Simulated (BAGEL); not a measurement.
# HNO (SMILES N=O) at HF/def2-TZVPPD (density fitting with cc-pvqz-jkfit)

What is the energy change on altering one bond length of HNO at HF/def2-TZVPPD (density fitting with cc-pvqz-jkfit)? 

Program for the calculation: BAGEL 1.2.2.

**The experiment to reproduce.**

NIST CCCBDB quotes, for the gas: dipole moment 1.67 D.

How close the calculation comes is told below.

## Step 1: The system as given

HNO: 3 atoms, total charge 0, spin state singlet. SMILES: `N=O`. The coordinates come from a PBE0-D4/def2-TZVP relaxation.

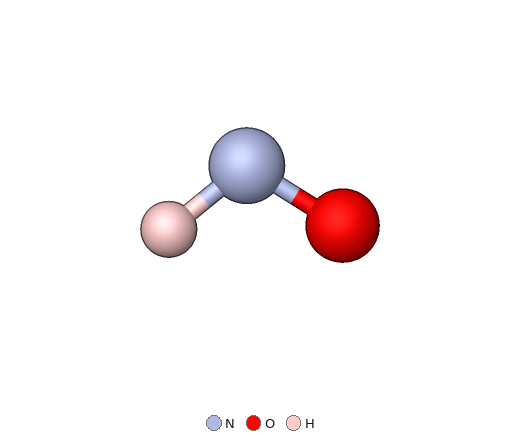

Viewed from a chosen angle; nitrogen light blue, oxygen red, hydrogen pink.

## Step 2: A single-point energy at HF/def2-TZVPPD (density fitting with cc-pvqz-jkfit)

The input, calc.json:

```json
{ "bagel" : [

{
  "title" : "molecule",
  "basis" : "def2-tzvppd.json",
  "df_basis" : "cc-pvqz-jkfit",
  "angstrom" : true,
  "geometry" : [
    { "atom" : "N", "xyz" : [      -0.283700,       0.312790,      -0.117160 ] },
    { "atom" : "O", "xyz" : [       0.755300,       0.397200,       0.456500 ] },
    { "atom" : "H", "xyz" : [      -0.471600,      -0.709980,      -0.339350 ] }
  ]
},

{ "title" : "hf", "charge" : 0 },

{ "title" : "print", "file" : "orbitals.molden", "orbitals" : true }

]}
```

The basis set def2-TZVPPD is read from a file made from the Basis Set Exchange's data (not shown).

Launch:

```bash
BAGEL_NUM_THREADS=1 BAGEL calc.json > calc.out
```

The log of the run:

```text
* using 1 threads per process

  ===============================================================
  ===============================================================

  *** Geometry ***

  { "atom" : "N", "xyz" : [     -0.536115,      0.591087,     -0.221400 ] },
  { "atom" : "O", "xyz" : [      1.427310,      0.750599,      0.862660 ] },
  { "atom" : "H", "xyz" : [     -0.891195,     -1.341668,     -0.641279 ] },

  Number of auxiliary basis functions:      263

  Since a DF basis is specified, we compute 2- and 3-index integrals:
    o Being stored without compression. Storage requirement is 0.019 GB

  Number of basis functions:       94
  Number of electrons      :       16

    * METHOD: MOLECULE                             0.08

  *** RHF ***

  === Nuclear Repulsion ===
    30.6971917102

      * DIIS with orbital gradients will be used.

  === RHF iteration (def2-tzvppd.json) ===
      0       -129.68795951          0.02491328           0.01
      1       -129.76766575          0.01983184           0.01
      2       -129.84364095          0.00252053           0.01
      3       -129.84523845          0.00111789           0.01
      4       -129.84555434          0.00019787           0.01
      5       -129.84558106          0.00009045           0.02
      6       -129.84558776          0.00002692           0.01
      7       -129.84558838          0.00000765           0.01
      8       -129.84558841          0.00000256           0.01
      9       -129.84558842          0.00000084           0.01
     10       -129.84558842          0.00000024           0.01
     11       -129.84558842          0.00000010           0.01
     12       -129.84558842          0.00000002           0.01
     13       -129.84558842          0.00000001           0.01
     14       -129.84558842          0.00000000           0.01
    * SCF iteration converged.

    * Permanent dipole moment:
           (    0.329250,     0.630224,     0.252734) a.u.

    * METHOD: HF                                   0.28

    * METHOD: PRINT                                0.02

  ===============================================================
```

Wall time 0.5 s (1 thread of Arm Neoverse V1, shared host).

## Step 3: The distorted shape, same level

The input, job.json:

```json
{ "bagel" : [

{
  "title" : "molecule",
  "basis" : "def2-tzvppd.json",
  "df_basis" : "cc-pvqz-jkfit",
  "angstrom" : true,
  "geometry" : [
    { "atom" : "N", "xyz" : [   -0.227324,    0.619652,   -0.050496 ] },
    { "atom" : "O", "xyz" : [    0.811676,    0.704062,    0.523164 ] },
    { "atom" : "H", "xyz" : [   -0.471600,   -0.709980,   -0.339350 ] }
  ]
},
{ "title" : "hf" },
{ "title" : "print", "file" : "orbitals.molden", "orbitals" : true }

]}
```

The basis set def2-TZVPPD is read from a file made from the Basis Set Exchange's data (not shown).

Launch:

```bash
BAGEL_NUM_THREADS=1 BAGEL job.json > job.out
```

The log of the run:

```text
* using 1 threads per process

  ===============================================================
  ===============================================================

  *** Geometry ***

  { "atom" : "N", "xyz" : [     -0.429580,      1.170973,     -0.095424 ] },
  { "atom" : "O", "xyz" : [      1.533845,      1.330484,      0.988637 ] },
  { "atom" : "H", "xyz" : [     -0.891195,     -1.341668,     -0.641279 ] },

  Number of auxiliary basis functions:      263

  Since a DF basis is specified, we compute 2- and 3-index integrals:
    o Being stored without compression. Storage requirement is 0.019 GB

  Number of basis functions:       94
  Number of electrons      :       16

    * METHOD: MOLECULE                             0.08

  *** RHF ***

  === Nuclear Repulsion ===
    29.6057117675

      * DIIS with orbital gradients will be used.

  === RHF iteration (def2-tzvppd.json) ===
      0       -129.60758758          0.02648112           0.01
      1       -129.67366623          0.02463063           0.01
      2       -129.79861314          0.00272129           0.01
      3       -129.80073470          0.00140529           0.01
      4       -129.80131440          0.00028313           0.01
      5       -129.80137315          0.00012067           0.01
      6       -129.80138582          0.00003996           0.01
      7       -129.80138731          0.00001318           0.01
      8       -129.80138743          0.00000489           0.01
      9       -129.80138745          0.00000161           0.01
     10       -129.80138745          0.00000051           0.01
     11       -129.80138745          0.00000024           0.01
     12       -129.80138745          0.00000005           0.01
     13       -129.80138745          0.00000002           0.01
     14       -129.80138745          0.00000001           0.01
    * SCF iteration converged.

    * Permanent dipole moment:
           (    0.225686,     0.417752,     0.171564) a.u.

    * METHOD: HF                                   0.28

    * METHOD: PRINT                                0.02

  ===============================================================
```

Wall time 0.5 s (1 thread of Arm Neoverse V1, shared host).

## Step 4: Summary of results

Level: HF/def2-TZVPPD (density fitting with cc-pvqz-jkfit).

```
                                                         quantity          value
                                        first shape: total energy  -129.84559 Eh
                                       first shape: dipole moment         1.92 D
                                         first shape: HOMO energy      -11.52 eV
                                         first shape: LUMO energy        2.16 eV
                                       first shape: HOMO–LUMO gap       13.69 eV
                                    distorted shape: total energy  -129.80139 Eh
                                   distorted shape: dipole moment         1.28 D
                                     distorted shape: HOMO energy      -10.93 eV
                                     distorted shape: LUMO energy        2.01 eV
                                   distorted shape: HOMO–LUMO gap       12.95 eV
energy change with the N1–H3 bond stretched from 1.063 to 1.382 Å       1.203 eV
```

What this shows: With the N1–H3 bond stretched from 1.063 to 1.382 Å the energy rises by 1.20 eV (116 kJ/mol). The first shape isn't relaxed at this level, so the change isn't measured from a minimum. Experiment gives 1.67 D for the dipole moment (NIST CCCBDB), so the computed value is 0.25 D (15 %) too high.
